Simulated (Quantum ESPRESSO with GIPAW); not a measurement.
# TlF: NMR parameters from first principles

Wanted: NMR shieldings for each site of TlF.

**The experiment.** The 19F shift is -19.1 ppm against CFCl3, in “NMR shieldings from density functional perturbation theory: GIPAW versus all-electron calculations” (2016; arXiv:1609.03770), quoting earlier work.

Main program and level: Quantum ESPRESSO with GIPAW 8.0dev (patched build); DFT, PBEsol, plane-wave PAW (pslibrary 1.0.0 recipes), scalar-relativistic, GIPAW; a patched development version of the program.

Most raw output is cut from this account.

**1. Starting point**

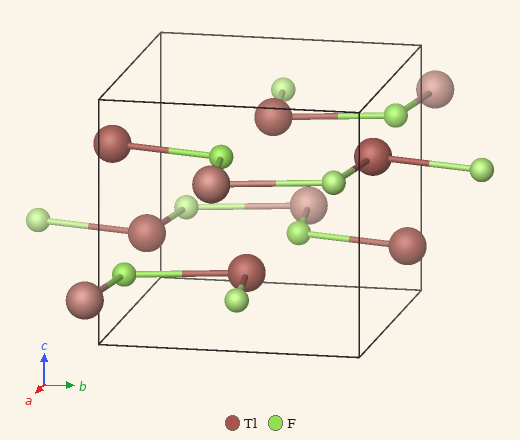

The cell as given, slightly off an axis (thallium brown, fluorine green). Some periodic images of atoms are drawn too.

The cell is an entry of the Crystallography Open Database.

This structure had its atoms relaxed beforehand (DFT, PBEsol, plane-wave PAW (pslibrary 1.0.0 recipes), Quantum ESPRESSO with GIPAW), starting from the database entry, since shieldings follow bond lengths closely.

**2. The SCF step**

The shielding is a linear response of the occupied states, which this run provides. It is converged far beyond what an energy needs, since the response uses the wavefunctions themselves. No empty states are asked for: the response is solved without them. The mesh has a spacing of 0.23 Å⁻¹ at most. The PAW files were made with ld1.x from the pslibrary 1.0.0 recipes, with GIPAW reconstruction switched on (the recipe of F slightly mended, as the packaged one fails to give a sound file).

The input, scf.in:

```
&control
  calculation = 'scf'
  prefix = 'x'
  outdir = './tmp/'
  pseudo_dir = './'
/
&system
  ibrav = 0
  nat = 8
  ntyp = 2
  ecutwfc = 55
  ecutrho = 330
  nbnd = 40
/
&electrons
  conv_thr = 1.0d-10
  mixing_beta = 0.7
  electron_maxstep = 100
/
ATOMIC_SPECIES
  Tl 204.380 Tl.pbesol-dn-kjpaw_psl.1.0.0-gipaw.UPF
  F 18.998 F.pbesol-n-kjpaw_psl.1.0.0-gipaw.UPF
CELL_PARAMETERS angstrom
  6.09556000 0.00000000 0.00000000
  0.00000000 5.48860000 0.00000000
  0.00000000 0.00000000 5.18300000
ATOMIC_POSITIONS crystal
  Tl 0.74681675 0.50735013 0.25000000
  Tl 0.25318325 0.49264987 0.75000000
  Tl 0.74681675 0.99264987 0.75000000
  Tl 0.25318325 0.00735013 0.25000000
  F 0.14380543 0.56414660 0.25000000
  F 0.85619457 0.43585340 0.75000000
  F 0.14380543 0.93585340 0.75000000
  F 0.85619457 0.06414660 0.25000000
K_POINTS automatic
  5 5 6 1 1 1
```

Command:

```
mpirun -np 4 pw.x -nk 4 -in scf.in > scf.out
```

It took 80 s on 4 MPI ranks of Arm Neoverse V1, shared host; peak memory 1 GiB; 5.4 min of CPU time.

It converged in 14 cycles to an estimated accuracy of 4e-11 Ry, on 27 irreducible k-points.

**3. GIPAW: job nmr**

The job finds the current that a weak uniform field induces (applied as a long wave, q_gipaw) and the field that this current makes at each nucleus. On atoms with p or d valence electrons much of the paramagnetic part arises close to the nucleus, where the PAW partial waves rebuild the true states. pawproj makes the reconstruction use the PAW data sets' own projectors.

The input, nmr.in:

```
&inputgipaw
  job = 'nmr'
  prefix = 'x'
  tmp_dir = './tmp/'
  restart_mode = 'from_scratch'
  verbosity = 'low'
  q_gipaw = 0.01
  spline_ps = .true.
  conv_threshold = 1.0d-11
  use_nmr_macroscopic_shape = .false.
  pawproj(1) = .true.
  pawproj(2) = .true.
/
```

Command:

```
mpirun -np 4 gipaw.x -in nmr.in > nmr.out
```

Elapsed: 21 min, on 4 MPI ranks; peak memory 0.54 GiB; 86 min of CPU time.

The f-sum rule is met to 0.012 of 75.0 (0.02 %). Converged shieldings require that this miss be small, but a small miss does not prove them.

From the symmetric part of each tensor, with principal values σ11 ≤ σ22 ≤ σ33: σ_iso is their mean, the span is σ33 − σ11 and the skew 3(σ_iso − σ22)/span. (gipaw.x prints an anisotropy in another convention.)

| site | atom no. | atoms in cell | σ_iso (ppm) | span (ppm) | skew |
| --- | --- | --- | --- | --- | --- |
| Tl | 1 | 4 | 9147 | 493 | 0.83 |
| F | 5 | 4 | 127.4 | 45.9 | 0.83 |

The macroscopic shape term is switched off. For a spherical sample the valence susceptibility of this run would add about 12 ppm to every site, a rough estimate, since the susceptibility converges slowly and lacks part of the PAW terms. Differences within the crystal don't depend on it, but shieldings of different compounds can't be compared to better than a few ppm without it.

In this run the largest span among the lighter atoms is that of F (site symmetry m), with principal values 110.8, 114.7 and 156.7 ppm.

**4. From shieldings to shifts**

Covalently bonded atoms count as neighbours within 1.18 times the sum of their radii. Otherwise a cation's neighbours lie within 1.2 times its shortest bond (1.3 for large cations, each anion's radius taken off where they differ), and an anion's are the cations that count it.

| site | atom no. | atoms in cell | surroundings | bonds (Å) | σ_iso (ppm) |
| --- | --- | --- | --- | --- | --- |
| Tl | 1 | 4 | TlF5 | 2.44 to 3.13 | 9147 |
| F | 5 | 4 | bound to Tl5 | 2.44 to 3.13 | 127.4 |

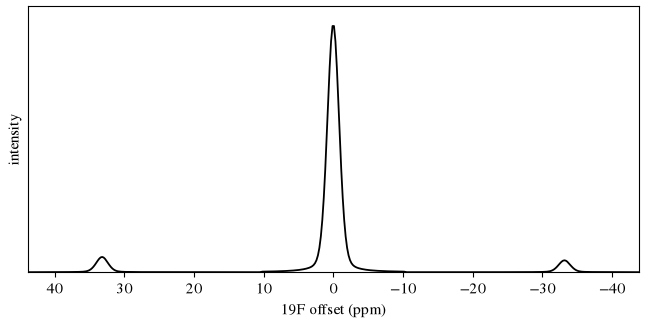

Simulated spectrum: 19F MAS at 25 kHz, 18.8 T (753.5 MHz), lines broadened by 2 ppm; the axis counts ppm from the isotropic position of F, as −Δσ; rigid lattice, with dipolar and J couplings left out. Lines over 1.5 % of the strongest (ppm: area): 33.2: 0.06, 0.0: 1.00, -33.2: 0.05. Spinning sidebands lie 33.2 ppm apart.

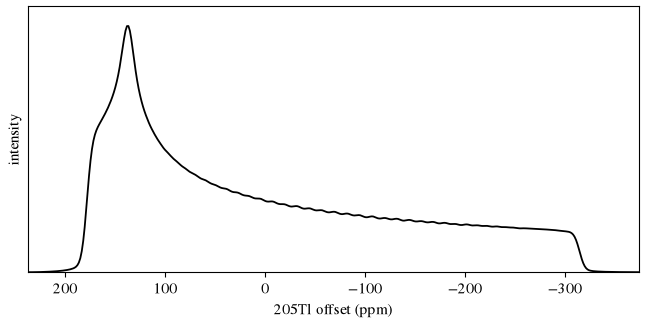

Simulated spectrum: 205Tl static powder, 16.4 T (409.6 MHz), lines broadened by 9.9 ppm; the axis counts ppm from the isotropic position of Tl, as −Δσ; rigid lattice, with dipolar and J couplings left out. Most prominent maxima (ppm: height): 136: 1.00.

**5. Cost against result**

Each row names what was changed: another functional shows how far the paramagnetic term hangs on the exchange-correlation form; another cutoff tests the basis; another mesh tests the sampling of the zone.

Changes of σ_iso (ppm) against the run above (PBEsol, cutoffs 55 and 330 Ry, mesh 5×5×6, 1.5 h). Times are CPU times of pw.x and gipaw.x together, on 4 MPI ranks of Arm Neoverse V1, shared host; on a shared host they are rough. A run is marked as doubtful where the f-sum miss passes 0.015 electrons, or that much for each three atoms in larger cells (with Tl, Pb, Hg, Bi or Sn a third of that, or a mesh spacing over 0.26 Å⁻¹), or where the susceptibility is unphysically large.

| run | CPU time | f-sum miss | Tl | F |
| --- | --- | --- | --- | --- |
| LDA | 86 min | 0.011 | -43.1 | -11.2 |
| cutoffs 40 and 320 Ry (marked) | 51 min | 0.10 | +9.8 | +0.8 |
| mesh 3×3×4 (marked) | 27 min | 0.047 | -0.3 | -12.2 |

The largest move is -43.1 ppm, on Tl, from LDA.

**6. Against experiment**

Without a fitted line the measured shift still tests the calculation: for an exact theory σ + δ is one number for all compounds of a nucleus, up to the shape term, which is left out of σ and differs by some ppm between compounds.

| nucleus, site | σ_iso (ppm) | measured δ (ppm) | σ + δ (ppm) | σ + δ of other compounds, same level |
| --- | --- | --- | --- | --- |
| 19F, F | 127.4 | -19.1 | 108.3 | HgF2 141.3 |

**7. Outcome**

```yaml
19f_shielding_without_shape_term: 127.4 ppm
205tl_shielding_without_shape_term: 9147 ppm
```

19F has one site (bound to Tl5), with isotropic shielding 127.4 ppm (shape term left out). A shift needs a reference, δ = σ_ref − σ, fixed on measured compounds; for 19F of this kind at this level too few were at hand, or they scattered too widely about a line, so none is given. For 19F, σ + δ is 108.3 ppm here and 141.3 ppm in HgF2: with that reference and slope one the shift would be off by +33.0 ppm. A finer mesh and a higher cutoff were not carried through on these files. The largest change with the functional is 43.1 ppm in absolute shielding; part of that drops out once each functional has its own reference line. Spin-orbit coupling is missing, which matters for Tl and for the light atoms bound to such centres. The scalar-relativistic files are used with non-relativistic response operators, which weighs most on the heavy atoms' own shieldings. This build of gipaw.x prints that it is not audited and that its numbers are no references by themselves. It also reports spline_ps as false although the input sets it; why was not traced.

[Logs are printed without paths, hosts, clocks, repeated set-up lines and the standing remarks that a program may print on its own settings, such as how far it seeks lower states.]

[Hosts, paths, dates, database ids (printed as entryN), source tags and the programs' standing remarks are cut or masked in the printed files.]

[Where no reference line passes its bar on scatter, no shift is given, so a measured shift of this compound may stand uncompared.]
